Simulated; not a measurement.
Ca₂BBrN₂: geometry relaxation (part 1 of 2)

The run: geometry relaxation of Ca₂BBrN₂ (R-3m, 6 atoms in the cell). Method and program: DFT PBEsol, scalar-relativistic, plane waves, PAW, no spin polarisation.

The structure derives from a Materials Project entry. It belongs to a series of runs on one base structure; here: Eu -> Ca on all its sites, cell and atoms relaxed.

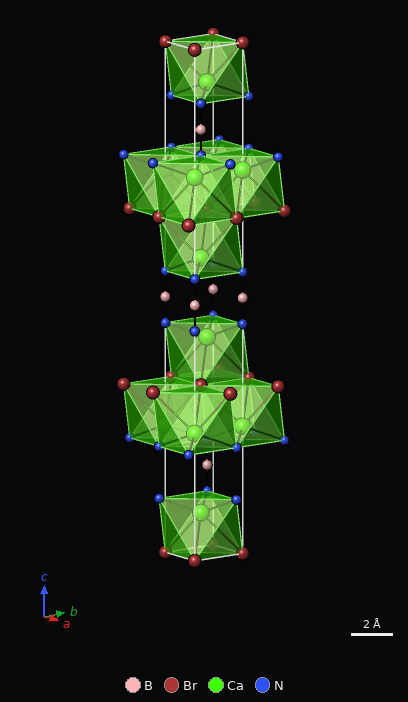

**Figure 1.** The input geometry (polyhedral view of the cell 3 times as large as that of the calculation, set on its symmetry axes, seen slightly off an axis; polyhedra are completed across the faces of the cell). An atom can appear more than once, as a periodic image.

Summary:

| quantity | value |
| --- | --- |
| outcome | converged |
| space group (tolerance 0.01 Å) | R-3m (166) |
| electrons treated | 40 |
| free energy | −7242.3714 eV |
| Fermi energy | 6.772 eV |
| gap on the k-point mesh | 3.00 eV |
| pressure | 0.04 GPa |
| final volume | 108.41 Å³ |
| largest force (length of the vector) at the end | 0.006 eV/Å |
| final cell | a = 8.847 Å, b = 8.847 Å, c = 8.847 Å, α = 24.95°, β = 24.95°, γ = 24.95° |
| hardware | 8 threads of Arm Neoverse V2, 24 GiB of memory available, shared host |
| wall time | 3.8 s (CPU time 25 s) |
| peak memory | 0.53 GiB |

The input:
```yaml
crystal:
  lattice:
    - [1.9278654154, 1.1130536181, 8.4726262494]
    - [-1.9278654154, 1.1130536181, 8.4726262494]
    - [0.0, -2.2261072316, 8.47262625]
  atoms:
    - { symbol: B, position: [0.5, 0.5, 0.5] }
    - { symbol: Br, position: [0.0, 0.0, 0.0] }
    - { symbol: Ca, position: [0.2493718892, 0.2493718892, 0.2493718892] }
    - { symbol: Ca, position: [0.7506281108, 0.7506281108, 0.7506281108] }
    - { symbol: "N", position: [0.4491009262, 0.4491009262, 0.4491009262] }
    - { symbol: "N", position: [0.5508990738, 0.5508990738, 0.5508990738] }
basis:
  ecutwfc: 420
kpoints:
  mp_grid: { grid: [6, 6, 6] }
hamiltonian:
  xc: pbesol
scf:
  occupations: { method: gaussian, width: 0.1 }
output:
  forces: true
  stress: true
  eigenvalues: true
relax:
  adjacent_minimum: "off"
  f_tol: 0.05
  max_steps: 50
  cell: { stress_tol: 0.5 }
```

Launch command:
```bash
dft run input.yaml --threads 8 --pin off --max-ram 14336MiB --backend cpu --events-out ev --progress --plain --runs-dir out
```

The program's output:
```
basis.fft_grid_basis auto: the FFT boxes are laid along the combinations [[1, 0, -1], [0, 1, -1], [0, 0, 1]] of the cell's own vectors, 3.856, 3.856 and 8.760 Å long. The dense box has 27×27×60 points. Along the cell's own vectors, as sized, it would have 60×60×60, 4.94 times as many. Of the 12 symmetry operations that the crystal satisfies within crystal.symmetry.tolerance (time reversal apart; of a slab, those that keep its plane) the dense box along the cell's own vectors carries 12, and the one as laid loses 8 of those. basis.fft_grid_basis: typed keeps the cell's own vectors: state it where this run's energies or levels are differenced outside the engine with another run's, or held beside a run that keeps those vectors.
Engine: dft, aarch64-unknown-linux-gnu
Pseudopotentials: kind: paw
Pseudopotential: B, paw, valence charge 3, recommended cutoff 420 eV (normal), B.paw
Pseudopotential: Br, paw, valence charge 7, recommended cutoff 420 eV (normal), Br.paw
Pseudopotential: Ca, paw, valence charge 10, recommended cutoff 420 eV (normal), Ca.paw
Pseudopotential: N, paw, valence charge 5, recommended cutoff 420 eV (normal), N.paw
Functional definition: PBEsol
  exchange = pbesol_x
  correlation = pbesol_c
Crystal: 6 atoms, lattice volume = 109.084 Å³
Basis set: ecut = 420 eV, 2165 PW (Γ), FFT grids on a1−a3, a2−a3, a3, exchange–correlation on 54×54×120 points (8 copies of the dense FFT grid, shifted against one another)
Bands: 26, of which v1, the nominal top of the filled ones, is band 20 counted from 1 (19 counted from 0)
Symmetry: 12 space group operations
Space group: R-3m (ITA 166), of the structure as read, at distance tolerance 4.8e-5 Å
k-points: 32 of 216
Non-local potential: B, projectors of the file, l = 0: 2, l = 1: 2, l = 2: 1
Non-local potential: Br, projectors of the file, l = 0: 2, l = 1: 2, l = 2: 2
Non-local potential: Ca, projectors of the file, l = 0: 3, l = 1: 2, l = 2: 2
Non-local potential: N, projectors of the file, l = 0: 2, l = 1: 2, l = 2: 1
PAW form: soft (Blöchl's): semilocal exchange-correlation on the pseudo side does not see the compensation charge
PAW frozen core: B, regenerated for the run's functional, and the local potential with it (the file was generated under x = pbe(κ = 0.804, μ = 0.2195149727645171), c = pbe(β = 0.06672455060314922))
PAW frozen core: Br, regenerated for the run's functional, and the local potential with it (the file was generated under x = pbe(κ = 0.804, μ = 0.2195149727645171), c = pbe(β = 0.06672455060314922))
PAW frozen core: Ca, regenerated for the run's functional, and the local potential with it (the file was generated under x = pbe(κ = 0.804, μ = 0.2195149727645171), c = pbe(β = 0.06672455060314922))
PAW frozen core: N, regenerated for the run's functional, and the local potential with it (the file was generated under x = pbe(κ = 0.804, μ = 0.2195149727645171), c = pbe(β = 0.06672455060314922))
PAW one-centre angular grid: B, 110 points (default); XC on 64 Gauss nodes
PAW one-centre angular grid: Br, 110 points (default); XC on 64 Gauss nodes
PAW one-centre angular grid: Ca, 110 points (default); XC on 64 Gauss nodes
PAW one-centre angular grid: N, 110 points (default); XC on 64 Gauss nodes
Initial density: superposition of atomic densities (neutral atoms: chi_scale 0, normalization atom), corrected by the library's trained network
Initial wavefunctions: pseudopotential atomic-orbital guess
Functional: x = pbesol(κ = 0.804, μ = 0.12345679012345678), c = pbesol(β = 0.046)
SCF iter   1: F=—  HF=-7242.217831 eV  |F-HF|=—  |Δ(HF+E_count)|=         —  Δρ=7.93e-3  dr2=8.37e-2  ethr=1.77e-3  ⟨swp⟩=9.1  Hψ=4868  notcnv=0
preconditioner: auto → Resta (q_TF=auto, 2.308 Å⁻¹)  ε∞=3.0  [insulator: Δε(μ)=2.775 eV  Ē_g=15.142 eV  σ=0.100 eV  W_gap=1.00  n_scr=30 (ndim 8)  ℏωp=21.3 eV  f_vac=0.009  D(μ)=0.00/eV (n_scr^D=0)  ε∞_Penn≈3.0]
SCF iter   2: F=—  HF=-7242.198586 eV  |F-HF|=—  |Δ(HF+E_count)|=   1.92e-2  Δρ=2.24e-3  dr2=4.97e-3  ethr=2.09e-4  ⟨swp⟩=2.0  Hψ=1535  notcnv=0  defer=21
SCF iter   3: F=—  HF=-7242.197908 eV  |F-HF|=—  |Δ(HF+E_count)|=   6.78e-4  Δρ=9.36e-4  dr2=1.31e-3  ethr=1.24e-5  ⟨swp⟩=2.0  Hψ=1129  notcnv=0  defer=21
SCF iter   4: F=—  HF=-7242.197931 eV  |F-HF|=—  |Δ(HF+E_count)|=   2.24e-5  Δρ=3.46e-4  dr2=2.28e-4  ethr=3.27e-6  ⟨swp⟩=2.1  Hψ=1393  notcnv=0  defer=21
SCF iter   5: F=—  HF=-7242.197938 eV  |F-HF|=—  |Δ(HF+E_count)|=   6.98e-6  Δρ=8.13e-5  dr2=1.03e-5  ethr=5.70e-7  ⟨swp⟩=2.1  Hψ=1109  notcnv=0  defer=21
SCF iter   6: F=—  HF=-7242.197971 eV  |F-HF|=—  |Δ(HF+E_count)|=   3.33e-5  Δρ=1.74e-5  dr2=3.74e-7  ethr=2.59e-8  ⟨swp⟩=2.1  Hψ=1307  notcnv=0  defer=23
SCF iter   7: F=-7242.197971 eV  HF=-7242.197971 eV  |F-HF|=4.67e-9  |Δ(HF+E_count)|=   2.89e-7  Δρ=2.97e-6  dr2=9.92e-9  ethr=2.50e-10  ⟨swp⟩=11.5  Hψ=4652  notcnv=0
SCF 1 converged in 7 iterations: F = -7242.197971 eV  dr2 = 9.92e-9
  greatest PAW one-centre occupation: 0.996 electrons in one spin orbital (limit 2), on the Ca atom at site 3 (counted from 0), in its partial waves of l = 0
relax step   1: F+E_penalty+E_count = -7242.19797137 eV  Δ(F+E_penalty+E_count) = +0.000e0 eV  max|allowed force component| = 3.358e0 eV/Å  Δτ_max = 0.0000 Å  P = +2.710 GPa  Ω = 109.084 Å³  (7 SCF iters, dr2 threshold 1.00e-7 eV, accepted)
Crystal: 6 atoms, lattice volume = 107.463 Å³
Basis set: ecut = 420 eV, 2093 PW (Γ), FFT grids on a1−a3, a2−a3, a3, exchange–correlation on 54×54×120 points (8 copies of the dense FFT grid, shifted against one another)
Initial density: handed on by an earlier stage of this run
Initial wavefunctions: those handed on with the density
iter 1 solved again at ethr=1.17e-4 eV; its pass at ethr=3.10e-3 eV (dr2=4.66e-2 eV) is discarded
SCF iter   1: F=—  HF=-7242.374244 eV  |F-HF|=—  |Δ(HF+E_count)|=         —  Δρ=5.99e-3  dr2=4.67e-2  ethr=1.17e-4  ⟨swp⟩=1.3  Hψ=5226  notcnv=0
preconditioner: auto → Resta (q_TF=auto, 2.314 Å⁻¹)  ε∞=3.0  [insulator: Δε(μ)=3.003 eV  Ē_g=15.161 eV  σ=0.100 eV  W_gap=1.00  n_scr=30 (ndim 8)  ℏωp=21.5 eV  f_vac=0.003  D(μ)=0.00/eV (n_scr^D=0)  ε∞_Penn≈3.0]
SCF iter   2: F=—  HF=-7242.359603 eV  |F-HF|=—  |Δ(HF+E_count)|=   1.46e-2  Δρ=2.27e-3  dr2=4.02e-3  ethr=1.17e-4  ⟨swp⟩=2.0  Hψ=1279  notcnv=0
SCF iter   3: F=—  HF=-7242.358476 eV  |F-HF|=—  |Δ(HF+E_count)|=   1.13e-3  Δρ=6.82e-4  dr2=3.80e-4  ethr=1.01e-5  ⟨swp⟩=2.2  Hψ=1286  notcnv=0
SCF iter   4: F=—  HF=-7242.358470 eV  |F-HF|=—  |Δ(HF+E_count)|=   6.35e-6  Δρ=3.07e-4  dr2=9.32e-5  ethr=9.51e-7  ⟨swp⟩=2.0  Hψ=1242  notcnv=0
SCF iter   5: F=—  HF=-7242.358456 eV  |F-HF|=—  |Δ(HF+E_count)|=   1.32e-5  Δρ=5.77e-5  dr2=3.04e-6  ethr=2.33e-7  ⟨swp⟩=2.0  Hψ=1184  notcnv=0
SCF iter   6: F=-7242.358459 eV  HF=-7242.358458 eV  |F-HF|=1.58e-7  |Δ(HF+E_count)|=   2.19e-6  Δρ=1.40e-5  dr2=2.00e-7  ethr=1.50e-9  ⟨swp⟩=8.4  Hψ=4266  notcnv=0
SCF 2 converged in 6 iterations: F = -7242.358459 eV  dr2 = 2.00e-7
relax step   2: F+E_penalty+E_count = -7242.35845866 eV  Δ(F+E_penalty+E_count) = -1.605e-1 eV  max|allowed force component| = 6.339e-1 eV/Å  Δτ_max = 0.0279 Å  P = +1.545 GPa  Ω = 107.463 Å³  energy of the carried Pulay correction = +1.987e-3 eV  (6 SCF iters, dr2 threshold 6.00e-7 eV, accepted)
Crystal: 6 atoms, lattice volume = 108.072 Å³
Basis set: ecut = 420 eV, 2111 PW (Γ), FFT grids on a1−a3, a2−a3, a3, exchange–correlation on 54×54×120 points (8 copies of the dense FFT grid, shifted against one another)
iter 1 solved again at ethr=7.79e-5 eV; its pass at ethr=3.10e-3 eV (dr2=3.11e-2 eV) is discarded
SCF iter   1: F=—  HF=-7242.379499 eV  |F-HF|=—  |Δ(HF+E_count)|=         —  Δρ=4.29e-3  dr2=3.27e-2  ethr=7.79e-5  ⟨swp⟩=1.8  Hψ=4811  notcnv=0
preconditioner: auto → Resta (q_TF=auto, 2.312 Å⁻¹)  ε∞=3.0  [insulator: Δε(μ)=2.989 eV  Ē_g=15.144 eV  σ=0.100 eV  W_gap=1.00  n_scr=30 (ndim 8)  ℏωp=21.4 eV  f_vac=0.009  D(μ)=0.00/eV (n_scr^D=0)  ε∞_Penn≈3.0]
SCF iter   2: F=—  HF=-7242.371137 eV  |F-HF|=—  |Δ(HF+E_count)|=   8.36e-3  Δρ=1.44e-3  dr2=2.05e-3  ethr=7.79e-5  ⟨swp⟩=2.7  Hψ=1396  notcnv=0
SCF iter   3: F=—  HF=-7242.370857 eV  |F-HF|=—  |Δ(HF+E_count)|=   2.79e-4  Δρ=6.02e-4  dr2=3.45e-4  ethr=5.13e-6  ⟨swp⟩=2.4  Hψ=1401  notcnv=0
SCF iter   4: F=—  HF=-7242.370865 eV  |F-HF|=—  |Δ(HF+E_count)|=   7.37e-6  Δρ=2.52e-4  dr2=5.76e-5  ethr=8.62e-7  ⟨swp⟩=2.0  Hψ=1184  notcnv=0
SCF iter   5: F=—  HF=-7242.370879 eV  |F-HF|=—  |Δ(HF+E_count)|=   1.47e-5  Δρ=5.01e-5  dr2=3.54e-6  ethr=1.44e-7  ⟨swp⟩=2.2  Hψ=1129  notcnv=0
SCF iter   6: F=-7242.370883 eV  HF=-7242.370882 eV  |F-HF|=8.88e-8  |Δ(HF+E_count)|=   3.06e-6  Δρ=9.17e-6  dr2=1.34e-7  ethr=1.50e-9  ⟨swp⟩=8.2  Hψ=4287  notcnv=0
SCF 3 converged in 6 iterations: F = -7242.370883 eV  dr2 = 1.34e-7
relax step   3: F+E_penalty+E_count = -7242.37088253 eV  Δ(F+E_penalty+E_count) = -1.242e-2 eV  max|allowed force component| = 1.094e-1 eV/Å  Δτ_max = 0.0358 Å  P = +0.143 GPa  Ω = 108.072 Å³  energy of the carried Pulay correction = +1.237e-3 eV  (6 SCF iters, dr2 threshold 6.00e-7 eV, accepted)
Crystal: 6 atoms, lattice volume = 108.411 Å³
Basis set: ecut = 420 eV, 2135 PW (Γ), FFT grids on a1−a3, a2−a3, a3, exchange–correlation on 54×54×120 points (8 copies of the dense FFT grid, shifted against one another)
iter 1 solved again at ethr=5.24e-6 eV; its pass at ethr=3.10e-3 eV (dr2=2.10e-3 eV) is discarded
SCF iter   1: F=—  HF=-7242.372980 eV  |F-HF|=—  |Δ(HF+E_count)|=         —  Δρ=1.26e-3  dr2=2.41e-3  ethr=5.24e-6  ⟨swp⟩=2.5  Hψ=5180  notcnv=0
preconditioner: auto → Resta (q_TF=auto, 2.311 Å⁻¹)  ε∞=3.0  [insulator: Δε(μ)=2.993 eV  Ē_g=15.165 eV  σ=0.100 eV  W_gap=1.00  n_scr=30 (ndim 8)  ℏωp=21.4 eV  f_vac=0.004  D(μ)=0.00/eV (n_scr^D=0)  ε∞_Penn≈3.0]
SCF iter   2: F=—  HF=-7242.372306 eV  |F-HF|=—  |Δ(HF+E_count)|=   6.73e-4  Δρ=5.32e-4  dr2=2.87e-4  ethr=5.24e-6  ⟨swp⟩=2.0  Hψ=1359  notcnv=0
SCF iter   3: F=—  HF=-7242.372251 eV  |F-HF|=—  |Δ(HF+E_count)|=   5.53e-5  Δρ=2.00e-4  dr2=3.90e-5  ethr=7.18e-7  ⟨swp⟩=2.0  Hψ=1381  notcnv=0
SCF iter   4: F=—  HF=-7242.372248 eV  |F-HF|=—  |Δ(HF+E_count)|=   2.70e-6  Δρ=8.50e-5  dr2=7.96e-6  ethr=9.74e-8  ⟨swp⟩=2.0  Hψ=1176  notcnv=0
SCF iter   5: F=-7242.372248 eV  HF=-7242.372248 eV  |F-HF|=4.72e-8  |Δ(HF+E_count)|=   6.22e-7  Δρ=1.72e-5  dr2=4.14e-7  ethr=1.50e-9  ⟨swp⟩=6.1  Hψ=4526  notcnv=0
SCF 4 converged in 5 iterations: F = -7242.372248 eV  dr2 = 4.14e-7
relax step   4: F+E_penalty+E_count = -7242.37224766 eV  Δ(F+E_penalty+E_count) = -1.365e-3 eV  max|allowed force component| = 7.017e-3 eV/Å  Δτ_max = 0.0131 Å  P = +0.053 GPa  Ω = 108.411 Å³  energy of the carried Pulay correction = +8.219e-4 eV  (5 SCF iters, dr2 threshold 6.00e-7 eV, accepted)
Initial wavefunctions: pseudopotential atomic-orbital guess (no wavefunctions were taken with the density)
iter 1 solved again at ethr=1.99e-7 eV; its pass at ethr=3.10e-3 eV (dr2=7.95e-5 eV) is discarded
SCF iter   1: F=—  HF=-7242.371363 eV  |F-HF|=—  |Δ(HF+E_count)|=         —  Δρ=5.56e-5  dr2=7.35e-7  ethr=1.99e-7  ⟨swp⟩=4.3  Hψ=7510  notcnv=0
preconditioner: auto → Resta (q_TF=auto, 2.311 Å⁻¹)  ε∞=3.0  [insulator: Δε(μ)=3.002 eV  Ē_g=15.163 eV  σ=0.100 eV  W_gap=1.00  n_scr=30 (ndim 8)  ℏωp=21.4 eV  f_vac=0.005  D(μ)=0.00/eV (n_scr^D=0)  ε∞_Penn≈3.0]
SCF iter   2: F=—  HF=-7242.371365 eV  |F-HF|=—  |Δ(HF+E_count)|=   1.63e-6  Δρ=2.89e-5  dr2=2.36e-7  ethr=1.84e-9  ⟨swp⟩=2.0  Hψ=1254  notcnv=0
SCF iter   3: F=—  HF=-7242.371365 eV  |F-HF|=—  |Δ(HF+E_count)|=   5.70e-7  Δρ=7.48e-6  dr2=6.42e-8  ethr=5.89e-10  ⟨swp⟩=2.0  Hψ=1178  notcnv=0
SCF iter   4: F=-7242.371365 eV  HF=-7242.371365 eV  |F-HF|=1.94e-9  |Δ(HF+E_count)|=   3.81e-9  Δρ=2.13e-6  dr2=3.43e-9  ethr=1.50e-11  ⟨swp⟩=6.2  Hψ=4318  notcnv=0
SCF 5 converged in 4 iterations: F = -7242.371365 eV  dr2 = 3.43e-9
relax step   5: F+E_penalty+E_count = -7242.37136518 eV  Δ(F+E_penalty+E_count) = +8.825e-4 eV  max|allowed force component| = 6.410e-3 eV/Å  Δτ_max = 0.0000 Å  P = +0.038 GPa  Ω = 108.411 Å³  stress off target by 4.65e-2 GPa  SCF on the basis re-selected at this cell (its energy is not comparable with the rows above)  (4 SCF iters)
```
